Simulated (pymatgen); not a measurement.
# Telling a substance by its powder lines

The powder pattern below belongs to one of these crystals of the face-centred cubic type: Al (a = 4.05 Å), Pb (a = 4.95 Å), Ni (a = 3.52 Å) or Rh (a = 3.80 Å). It was simulated for Cu Kα₁ radiation (1.5406 Å). Which one?

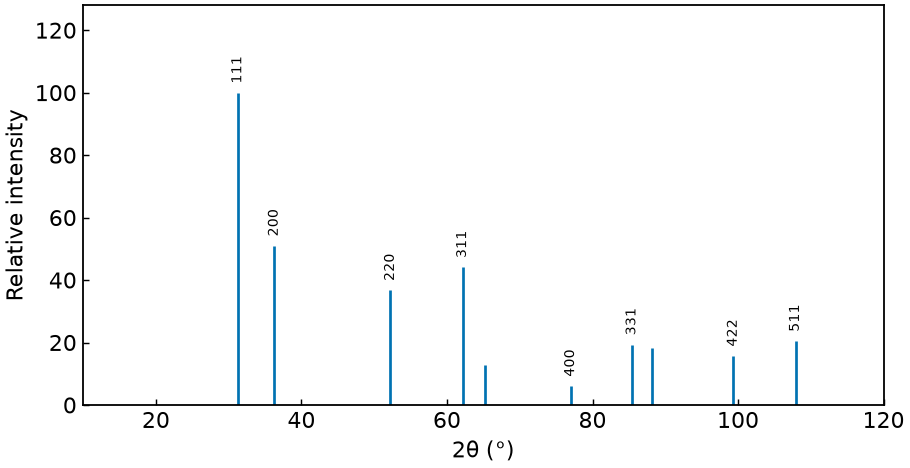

**Answer.** (311) stands at 2θ = 62.14°, so d = 1.5406 / (2 sin 31.070°) = 1.493 Å and a = d√11 = 4.95 Å. That is Pb.

Cost of the run (pymatgen, X-ray powder pattern, Pb): 3.6 s of wall time on 1 thread of Arm Neoverse N1, shared host.
